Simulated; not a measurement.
**Run report: LaGa$_{2}$Ni, geometry relaxation (part 1 of 2)**

LaGa$_{2}$Ni (Cmmm, 8 atoms in the cell), computed with DFT PBEsol, scalar-relativistic, plane waves, PAW, no spin polarisation.

The structure derives from a Materials Project entry. Figures and captions count atoms from 1; the log counts them from 0 in places.

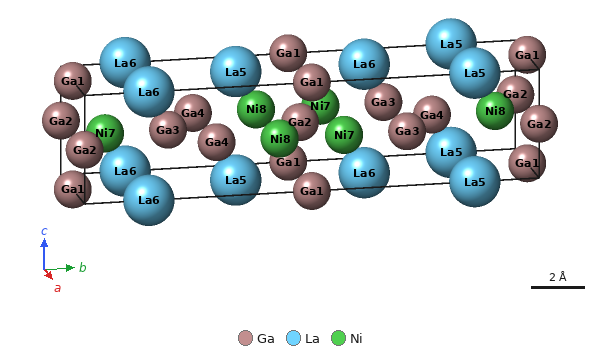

Fig. 1: The input geometry (spheres-only view of the cell 2 times as large as that of the calculation, set on its symmetry axes, seen slightly off an axis; atoms are numbered from 1 in the order of the input). An atom can appear more than once, as a periodic image.

**Input file**
```yaml
crystal:
  lattice:
    - [2.12452695, -8.7921806, 0.0]
    - [2.12452695, 8.7921806, 0.0]
    - [0.0, 0.0, 4.25736186]
  atoms:
    - { symbol: Ga, position: [0.5, 0.5, 0.0] }
    - { symbol: Ga, position: [0.0, 0.0, 0.5] }
    - { symbol: Ga, position: [0.29041412, 0.70958588, 0.5] }
    - { symbol: Ga, position: [0.70958588, 0.29041412, 0.5] }
    - { symbol: La, position: [0.14137, 0.85863, 0.0] }
    - { symbol: La, position: [0.85863, 0.14137, 0.0] }
    - { symbol: Ni, position: [0.42915902, 0.57084098, 0.5] }
    - { symbol: Ni, position: [0.57084098, 0.42915902, 0.5] }
basis:
  ecutwfc: 420
kpoints:
  mp_grid: { grid: [8, 8, 8] }
hamiltonian:
  xc: pbesol
scf:
  occupations: { method: gaussian, width: 0.05 }
output:
  forces: true
  stress: true
  eigenvalues: true
relax:
  adjacent_minimum: "off"
  f_tol: 0.005
  max_steps: 80
  cell: { stress_tol: 0.05 }
```

Run on 8 threads of Intel Xeon (Sapphire Rapids), 64 GiB of memory available, shared host.

Run as:
```bash
dft run input.yaml --threads 8 --pin off --max-ram 14336MiB --backend cpu --events-out ev --progress --plain --runs-dir out
```

**The program's output**
```
basis.fft_grid_basis auto: the FFT boxes are laid along the combinations [[1, 1, 0], [0, 1, 0], [0, 0, 1]] of the cell's own vectors, 4.249, 9.045 and 4.257 Å long. The dense box has 30×64×30 points. Along the cell's own vectors, as sized, it would have 64×64×30, 2.13 times as many. Of the 8 symmetry operations that the crystal satisfies within crystal.symmetry.tolerance (time reversal apart; of a slab, those that keep its plane) the dense box along the cell's own vectors carries 8, and the one as laid loses 4 of those. basis.fft_grid_basis: typed keeps the cell's own vectors: state it where this run's energies or levels are differenced outside the engine with another run's, or held beside a run that keeps those vectors.
Engine: dft, x86_64-unknown-linux-gnu
Pseudopotentials: kind: paw
Pseudopotential: Ga, paw, valence charge 13, recommended cutoff 420 eV (normal), Ga.paw
Pseudopotential: La, paw, valence charge 11, recommended cutoff 420 eV (normal), La.paw
Pseudopotential: Ni, paw, valence charge 18, recommended cutoff 420 eV (normal), Ni.paw
Functional definition: PBEsol
  exchange = pbesol_x
  correlation = pbesol_c
Crystal: 8 atoms, lattice volume = 159.048 Å³
Basis set: ecut = 420 eV, 3061 PW (Γ), FFT grids on a1+a2, a2, a3, exchange–correlation on 60×128×60 points (8 copies of the dense FFT grid, shifted against one another)
Bands: 66, of which v1, the nominal top of the filled ones, is band 55 counted from 1 (54 counted from 0)
Symmetry: 8 space group operations
Space group: Cmmm (ITA 65), of the structure as read, at distance tolerance 5.4e-5 Å
k-points: 105 of 512
Non-local potential: Ga, projectors of the file, l = 0: 2, l = 1: 2, l = 2: 3, l = 3: 1
Non-local potential: La, projectors of the file, l = 0: 3, l = 1: 2, l = 2: 2, l = 3: 3
Non-local potential: Ni, projectors of the file, l = 0: 3, l = 1: 2, l = 2: 3, l = 3: 1
PAW form: soft (Blöchl's): semilocal exchange-correlation on the pseudo side does not see the compensation charge
PAW frozen core: Ga, regenerated for the run's functional, and the local potential with it (the file was generated under x = pbe(κ = 0.804, μ = 0.2195149727645171), c = pbe(β = 0.06672455060314922))
PAW frozen core: La, regenerated for the run's functional, and the local potential with it (the file was generated under x = pbe(κ = 0.804, μ = 0.2195149727645171), c = pbe(β = 0.06672455060314922))
PAW frozen core: Ni, regenerated for the run's functional, and the local potential with it (the file was generated under x = pbe(κ = 0.804, μ = 0.2195149727645171), c = pbe(β = 0.06672455060314922))
PAW one-centre angular grid: Ga, 590 points (default); XC on 64 Gauss nodes
PAW one-centre angular grid: La, 590 points (default); XC on 64 Gauss nodes
PAW one-centre angular grid: Ni, 590 points (default); XC on 64 Gauss nodes
Initial density: superposition of atomic densities (neutral atoms: chi_scale 0, normalization atom), corrected by the library's trained network
Initial wavefunctions: pseudopotential atomic-orbital guess
Functional: x = pbesol(κ = 0.804, μ = 0.12345679012345678), c = pbesol(β = 0.046)
SCF iter   1: F=—  HF=-38910.424969 eV  |F-HF|=—  |Δ(HF+E_count)|=         —  Δρ=1.15e-2  dr2=1.57e-1  ethr=1.77e-3  ⟨swp⟩=6.6  Hψ=25574  notcnv=0  defer=5
preconditioner: auto → Kerker (q_TF=auto, 2.566 Å⁻¹)  [metal: Δε(μ)=0.004 eV  Ē_g=11.374 eV  σ=0.050 eV  W_gap=0.04  n_scr=44 (ndim 8)  ℏωp=27.9 eV  f_vac=0.000  D(μ)=6.34/eV (n_scr^D=48)]
SCF iter   2: F=—  HF=-38910.408286 eV  |F-HF|=—  |Δ(HF+E_count)|=   1.67e-2  Δρ=3.04e-3  dr2=3.19e-2  ethr=1.42e-4  ⟨swp⟩=2.2  Hψ=14260  notcnv=0  defer=285
SCF iter   3: F=—  HF=-38910.404575 eV  |F-HF|=—  |Δ(HF+E_count)|=   3.71e-3  Δρ=1.20e-3  dr2=8.26e-3  ethr=2.90e-5  ⟨swp⟩=1.7  Hψ=6723  notcnv=0  defer=285
SCF iter   4: F=—  HF=-38910.403544 eV  |F-HF|=—  |Δ(HF+E_count)|=   1.03e-3  Δρ=5.27e-4  dr2=5.02e-4  ethr=7.51e-6  ⟨swp⟩=2.0  Hψ=11148  notcnv=0  defer=285
SCF iter   5: F=—  HF=-38910.403248 eV  |F-HF|=—  |Δ(HF+E_count)|=   2.96e-4  Δρ=2.23e-4  dr2=8.58e-5  ethr=4.56e-7  ⟨swp⟩=2.0  Hψ=11650  notcnv=0  defer=285
SCF iter   6: F=—  HF=-38910.403240 eV  |F-HF|=—  |Δ(HF+E_count)|=   7.99e-6  Δρ=5.24e-5  dr2=6.07e-6  ethr=7.80e-8  ⟨swp⟩=2.6  Hψ=10942  notcnv=0  defer=349
SCF iter   7: F=—  HF=-38910.403239 eV  |F-HF|=—  |Δ(HF+E_count)|=   5.04e-7  Δρ=1.94e-5  dr2=9.30e-7  ethr=5.51e-9  ⟨swp⟩=2.0  Hψ=11098  notcnv=0  defer=360
SCF iter   8: F=—  HF=-38910.403239 eV  |F-HF|=—  |Δ(HF+E_count)|=   8.29e-9  Δρ=8.80e-6  dr2=1.53e-7  ethr=8.45e-10  ⟨swp⟩=2.0  Hψ=11062  notcnv=0  defer=370
SCF iter   9: F=-38910.403239 eV  HF=-38910.403239 eV  |F-HF|=1.23e-8  |Δ(HF+E_count)|=   1.16e-7  Δρ=3.12e-6  dr2=1.75e-8  ethr=9.09e-11  ⟨swp⟩=11.2  Hψ=32406  notcnv=0
SCF 1 converged in 9 iterations: F = -38910.403239 eV  dr2 = 1.75e-8
  greatest PAW one-centre occupation: 1.001 electrons in one spin orbital (limit 2), on the Ni atom at site 7 (counted from 0), in its partial waves of l = 1
relax step   1: F+E_penalty+E_count = -38910.40323919 eV  Δ(F+E_penalty+E_count) = +0.000e0 eV  max|allowed force component| = 1.771e-1 eV/Å  Δτ_max = 0.0000 Å  P = -3.075 GPa  Ω = 159.048 Å³  (9 SCF iters, dr2 threshold 1.00e-7 eV, accepted)
Crystal: 8 atoms, lattice volume = 152.739 Å³
Basis set: ecut = 420 eV, 2959 PW (Γ), FFT grids on a1+a2, a2, a3, exchange–correlation on 60×128×60 points (8 copies of the dense FFT grid, shifted against one another)
Initial density: handed on by an earlier stage of this run
Initial wavefunctions: those handed on with the density
iter 1 solved again at ethr=4.30e-5 eV; its pass at ethr=3.10e-3 eV (dr2=4.73e-2 eV) is discarded
SCF iter   1: F=—  HF=-38910.473499 eV  |F-HF|=—  |Δ(HF+E_count)|=         —  Δρ=5.51e-3  dr2=4.94e-2  ethr=4.30e-5  ⟨swp⟩=2.5  Hψ=37293  notcnv=0  defer=8
preconditioner: auto → Kerker (q_TF=auto, 2.583 Å⁻¹)  [metal: Δε(μ)=0.003 eV  Ē_g=11.434 eV  σ=0.050 eV  W_gap=0.04  n_scr=44 (ndim 8)  ℏωp=28.5 eV  f_vac=0.000  D(μ)=6.08/eV (n_scr^D=48)]
SCF iter   2: F=—  HF=-38910.466735 eV  |F-HF|=—  |Δ(HF+E_count)|=   6.76e-3  Δρ=1.68e-3  dr2=1.08e-2  ethr=4.30e-5  ⟨swp⟩=2.3  Hψ=8801  notcnv=0
SCF iter   3: F=—  HF=-38910.464244 eV  |F-HF|=—  |Δ(HF+E_count)|=   2.49e-3  Δρ=7.54e-4  dr2=2.56e-3  ethr=9.85e-6  ⟨swp⟩=2.2  Hψ=10493  notcnv=0
SCF iter   4: F=—  HF=-38910.463669 eV  |F-HF|=—  |Δ(HF+E_count)|=   5.75e-4  Δρ=3.83e-4  dr2=2.80e-4  ethr=2.33e-6  ⟨swp⟩=2.0  Hψ=12158  notcnv=0
SCF iter   5: F=—  HF=-38910.463566 eV  |F-HF|=—  |Δ(HF+E_count)|=   1.02e-4  Δρ=1.88e-4  dr2=7.99e-5  ethr=2.55e-7  ⟨swp⟩=2.0  Hψ=10527  notcnv=0
SCF iter   6: F=—  HF=-38910.463557 eV  |F-HF|=—  |Δ(HF+E_count)|=   9.56e-6  Δρ=5.26e-5  dr2=4.36e-6  ethr=7.27e-8  ⟨swp⟩=2.3  Hψ=10950  notcnv=0
SCF iter   7: F=-38910.463556 eV  HF=-38910.463556 eV  |F-HF|=1.86e-7  |Δ(HF+E_count)|=   4.35e-7  Δρ=1.18e-5  dr2=3.98e-7  ethr=7.27e-10  ⟨swp⟩=12.4  Hψ=42410  notcnv=0
SCF 2 converged in 7 iterations: F = -38910.463556 eV  dr2 = 3.98e-7
relax step   2: F+E_penalty+E_count = -38910.46355602 eV  Δ(F+E_penalty+E_count) = -6.032e-2 eV  max|allowed force component| = 4.883e-2 eV/Å  Δτ_max = 0.0179 Å  P = +0.449 GPa  Ω = 152.739 Å³  energy of the carried Pulay correction = +1.097e-3 eV  (7 SCF iters, dr2 threshold 8.00e-7 eV, accepted)
Crystal: 8 atoms, lattice volume = 153.429 Å³
Basis set: ecut = 420 eV, 2963 PW (Γ), FFT grids on a1+a2, a2, a3, exchange–correlation on 60×128×60 points (8 copies of the dense FFT grid, shifted against one another)
iter 1 solved again at ethr=4.33e-6 eV; its pass at ethr=3.10e-3 eV (dr2=4.76e-3 eV) is discarded
SCF iter   1: F=—  HF=-38910.465686 eV  |F-HF|=—  |Δ(HF+E_count)|=         —  Δρ=6.37e-4  dr2=4.77e-3  ethr=4.33e-6  ⟨swp⟩=2.0  Hψ=32899  notcnv=0
preconditioner: auto → Kerker (q_TF=auto, 2.581 Å⁻¹)  [metal: Δε(μ)=0.007 eV  Ē_g=11.488 eV  σ=0.050 eV  W_gap=0.08  n_scr=44 (ndim 8)  ℏωp=28.4 eV  f_vac=0.000  D(μ)=6.38/eV (n_scr^D=48)]
SCF iter   2: F=—  HF=-38910.465358 eV  |F-HF|=—  |Δ(HF+E_count)|=   3.28e-4  Δρ=3.80e-4  dr2=2.31e-3  ethr=4.33e-6  ⟨swp⟩=1.0  Hψ=6930  notcnv=0
SCF iter   3: F=—  HF=-38910.465123 eV  |F-HF|=—  |Δ(HF+E_count)|=   2.35e-4  Δρ=1.69e-4  dr2=5.56e-5  ethr=2.10e-6  ⟨swp⟩=2.0  Hψ=7800  notcnv=0
SCF iter   4: F=—  HF=-38910.465094 eV  |F-HF|=—  |Δ(HF+E_count)|=   2.87e-5  Δρ=6.83e-5  dr2=6.23e-6  ethr=5.06e-8  ⟨swp⟩=2.0  Hψ=12551  notcnv=0
SCF iter   5: F=—  HF=-38910.465093 eV  |F-HF|=—  |Δ(HF+E_count)|=   1.23e-6  Δρ=2.75e-5  dr2=2.00e-6  ethr=5.66e-9  ⟨swp⟩=2.0  Hψ=9362  notcnv=0
SCF iter   6: F=-38910.465093 eV  HF=-38910.465093 eV  |F-HF|=1.69e-7  |Δ(HF+E_count)|=   1.36e-7  Δρ=1.38e-5  dr2=2.72e-7  ethr=7.27e-10  ⟨swp⟩=10.5  Hψ=38490  notcnv=0
SCF 3 converged in 6 iterations: F = -38910.465093 eV  dr2 = 2.72e-7
relax step   3: F+E_penalty+E_count = -38910.46509289 eV  Δ(F+E_penalty+E_count) = -1.537e-3 eV  max|allowed force component| = 4.979e-2 eV/Å  Δτ_max = 0.0073 Å  P = +0.013 GPa  Ω = 153.429 Å³  energy of the carried Pulay correction = +9.749e-4 eV  (6 SCF iters, dr2 threshold 8.00e-7 eV, accepted)
Crystal: 8 atoms, lattice volume = 153.500 Å³
iter 1 solved again at ethr=1.70e-6 eV; its pass at ethr=3.10e-3 eV (dr2=1.87e-3 eV) is discarded
SCF iter   1: F=—  HF=-38910.465620 eV  |F-HF|=—  |Δ(HF+E_count)|=         —  Δρ=4.68e-4  dr2=1.89e-3  ethr=1.70e-6  ⟨swp⟩=1.6  Hψ=26301  notcnv=0
preconditioner: auto → Kerker (q_TF=auto, 2.581 Å⁻¹)  [metal: Δε(μ)=0.005 eV  Ē_g=11.484 eV  σ=0.050 eV  W_gap=0.05  n_scr=44 (ndim 8)  ℏωp=28.4 eV  f_vac=0.000  D(μ)=6.26/eV (n_scr^D=48)]
SCF iter   2: F=—  HF=-38910.465527 eV  |F-HF|=—  |Δ(HF+E_count)|=   9.36e-5  Δρ=2.54e-4  dr2=8.16e-4  ethr=1.70e-6  ⟨swp⟩=1.0  Hψ=6930  notcnv=0
SCF iter   3: F=—  HF=-38910.465445 eV  |F-HF|=—  |Δ(HF+E_count)|=   8.15e-5  Δρ=1.04e-4  dr2=2.68e-5  ethr=7.42e-7  ⟨swp⟩=2.0  Hψ=8464  notcnv=0
SCF iter   4: F=—  HF=-38910.465433 eV  |F-HF|=—  |Δ(HF+E_count)|=   1.23e-5  Δρ=3.46e-5  dr2=1.66e-6  ethr=2.43e-8  ⟨swp⟩=2.0  Hψ=12517  notcnv=0
SCF iter   5: F=—  HF=-38910.465432 eV  |F-HF|=—  |Δ(HF+E_count)|=   4.29e-7  Δρ=1.57e-5  dr2=5.06e-7  ethr=1.51e-9  ⟨swp⟩=2.0  Hψ=11944  notcnv=0
SCF iter   6: F=-38910.465432 eV  HF=-38910.465432 eV  |F-HF|=6.29e-8  |Δ(HF+E_count)|=   1.47e-7  Δρ=7.54e-6  dr2=1.01e-7  ethr=1.41e-10  ⟨swp⟩=9.8  Hψ=38865  notcnv=0
SCF 4 converged in 6 iterations: F = -38910.465432 eV  dr2 = 1.01e-7
relax step   4: F+E_penalty+E_count = -38910.46543228 eV  Δ(F+E_penalty+E_count) = -3.394e-4 eV  max|allowed force component| = 7.449e-3 eV/Å  Δτ_max = 0.0051 Å  P = -0.009 GPa  Ω = 153.500 Å³  energy of the carried Pulay correction = +9.624e-4 eV  (6 SCF iters, dr2 threshold 1.55e-7 eV, accepted)
Crystal: 8 atoms, lattice volume = 153.463 Å³
iter 1 solved again at ethr=1.45e-8 eV; its pass at ethr=3.10e-3 eV (dr2=1.59e-5 eV) is discarded
SCF iter   1: F=—  HF=-38910.465484 eV  |F-HF|=—  |Δ(HF+E_count)|=         —  Δρ=7.54e-5  dr2=1.65e-5  ethr=1.45e-8  ⟨swp⟩=3.0  Hψ=36875  notcnv=0
preconditioner: auto → Kerker (q_TF=auto, 2.581 Å⁻¹)  [metal: Δε(μ)=0.003 eV  Ē_g=11.484 eV  σ=0.050 eV  W_gap=0.03  n_scr=44 (ndim 8)  ℏωp=28.4 eV  f_vac=0.000  D(μ)=6.29/eV (n_scr^D=48)]
SCF iter   2: F=—  HF=-38910.465480 eV  |F-HF|=—  |Δ(HF+E_count)|=   4.16e-6  Δρ=4.40e-5  dr2=7.47e-6  ethr=1.45e-8  ⟨swp⟩=1.0  Hψ=6930  notcnv=0
SCF iter   3: F=—  HF=-38910.465481 eV  |F-HF|=—  |Δ(HF+E_count)|=   8.63e-7  Δρ=9.64e-6  dr2=1.85e-7  ethr=6.79e-9  ⟨swp⟩=2.0  Hψ=9233  notcnv=0
SCF iter   4: F=—  HF=-38910.465481 eV  |F-HF|=—  |Δ(HF+E_count)|=   6.32e-8  Δρ=5.10e-6  dr2=3.50e-8  ethr=1.68e-10  ⟨swp⟩=2.0  Hψ=12572  notcnv=0
iter 5 did not close the SCF: its close was put off for the readings that it lacked (scf_convergence_deferred on its scf_iter line)
SCF iter   5: F=-38910.465481 eV  HF=-38910.465481 eV  |F-HF|=6.60e-9  |Δ(HF+E_count)|=   1.04e-8  Δρ=1.78e-6  dr2=9.60e-9  ethr=3.18e-11  ⟨swp⟩=2.0  Hψ=9650  notcnv=0
SCF iter   6: F=-38910.465481 eV  HF=-38910.465481 eV  |F-HF|=3.64e-10  |Δ(HF+E_count)|=   1.68e-9  Δρ=3.92e-7  dr2=5.30e-10  ethr=8.73e-12  ⟨swp⟩=6.8  Hψ=31429  notcnv=0
SCF 5 converged in 6 iterations: F = -38910.465481 eV  dr2 = 5.30e-10
relax step   5: F+E_penalty+E_count = -38910.46548086 eV  Δ(F+E_penalty+E_count) = -4.858e-5 eV  max|allowed force component| = 1.424e-3 eV/Å  Δτ_max = 0.0006 Å  P = +0.009 GPa  Ω = 153.463 Å³  energy of the carried Pulay correction = +9.689e-4 eV  (6 SCF iters, dr2 threshold 1.03e-8 eV, accepted)
Initial wavefunctions: pseudopotential atomic-orbital guess (no wavefunctions were taken with the density)
iter 1 solved again at ethr=3.38e-7 eV; its pass at ethr=3.10e-3 eV (dr2=3.72e-4 eV) is discarded
SCF iter   1: F=—  HF=-38910.464469 eV  |F-HF|=—  |Δ(HF+E_count)|=         —  Δρ=3.54e-5  dr2=5.12e-7  ethr=3.38e-7  ⟨swp⟩=4.0  Hψ=45297  notcnv=0
preconditioner: auto → Kerker (q_TF=auto, 2.581 Å⁻¹)  [metal: Δε(μ)=0.002 eV  Ē_g=11.484 eV  σ=0.050 eV  W_gap=0.03  n_scr=44 (ndim 8)  ℏωp=28.4 eV  f_vac=0.000  D(μ)=6.29/eV (n_scr^D=48)]
SCF iter   2: F=—  HF=-38910.464468 eV  |F-HF|=—  |Δ(HF+E_count)|=   1.82e-6  Δρ=3.56e-5  dr2=1.00e-6  ethr=4.65e-10  ⟨swp⟩=2.9  Hψ=13535  notcnv=0
SCF iter   3: F=—  HF=-38910.464468 eV  |F-HF|=—  |Δ(HF+E_count)|=   3.34e-8  Δρ=1.20e-5  dr2=1.19e-7  ethr=4.65e-10  ⟨swp⟩=2.0  Hψ=9960  notcnv=0
SCF iter   4: F=—  HF=-38910.464468 eV  |F-HF|=—  |Δ(HF+E_count)|=   8.04e-8  Δρ=5.09e-6  dr2=3.17e-8  ethr=1.08e-10  ⟨swp⟩=2.1  Hψ=11719  notcnv=0
SCF iter   5: F=—  HF=-38910.464468 eV  |F-HF|=—  |Δ(HF+E_count)|=  3.93e-10  Δρ=8.90e-7  dr2=7.19e-10  ethr=2.88e-11  ⟨swp⟩=2.0  Hψ=11696  notcnv=0
SCF iter   6: F=—  HF=-38910.464468 eV  |F-HF|=—  |Δ(HF+E_count)|=  8.88e-10  Δρ=2.16e-7  dr2=8.28e-11  ethr=1.00e-12  ⟨swp⟩=2.0  Hψ=12600  notcnv=0
SCF iter   7: F=-38910.464468 eV  HF=-38910.464468 eV  |F-HF|=8.73e-11  |Δ(HF+E_count)|=    0.00e0  Δρ=1.55e-7  dr2=3.22e-11  ethr=1.00e-12  ⟨swp⟩=5.7  Hψ=28581  notcnv=0
SCF 6 converged in 7 iterations: F = -38910.464468 eV  dr2 = 3.22e-11
relax step   6: F+E_penalty+E_count = -38910.46446753 eV  Δ(F+E_penalty+E_count) = +1.013e-3 eV  max|allowed force component| = 1.448e-3 eV/Å  Δτ_max = 0.0000 Å  P = +0.012 GPa  Ω = 153.463 Å³  stress off target by 3.00e-2 GPa  SCF on the basis re-selected at this cell (its energy is not comparable with the rows above)  (7 SCF iters)
```

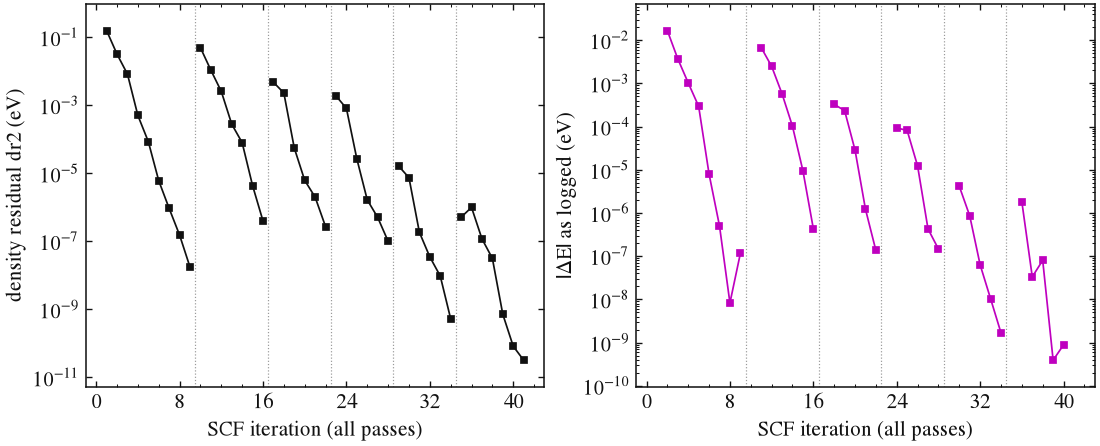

Fig. 2: Convergence of the self-consistent field: density residual dr2 and size of the energy change against the SCF iteration. The dotted lines part the SCF passes of the relaxation: geometry steps, rejected trials and re-solves on a re-selected basis. The 6 passes take 6 to 9 iterations each, 41 in all.

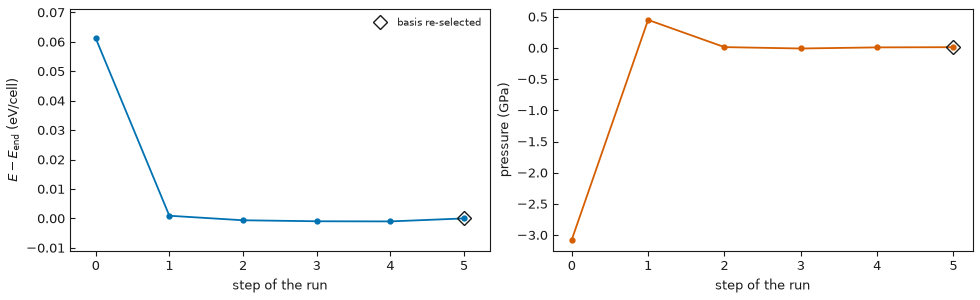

Fig. 3: Progress of the relaxation, step by step (the first geometry is step 0 here and step 1 in the log).

Cost: the PBEsol cell relaxation behind this (8 atoms in its input) took 72 s of wall time on 8 threads of Intel Xeon Platinum 8488C (Sapphire Rapids). The machine was shared, so the time is rough. The program was a development build.
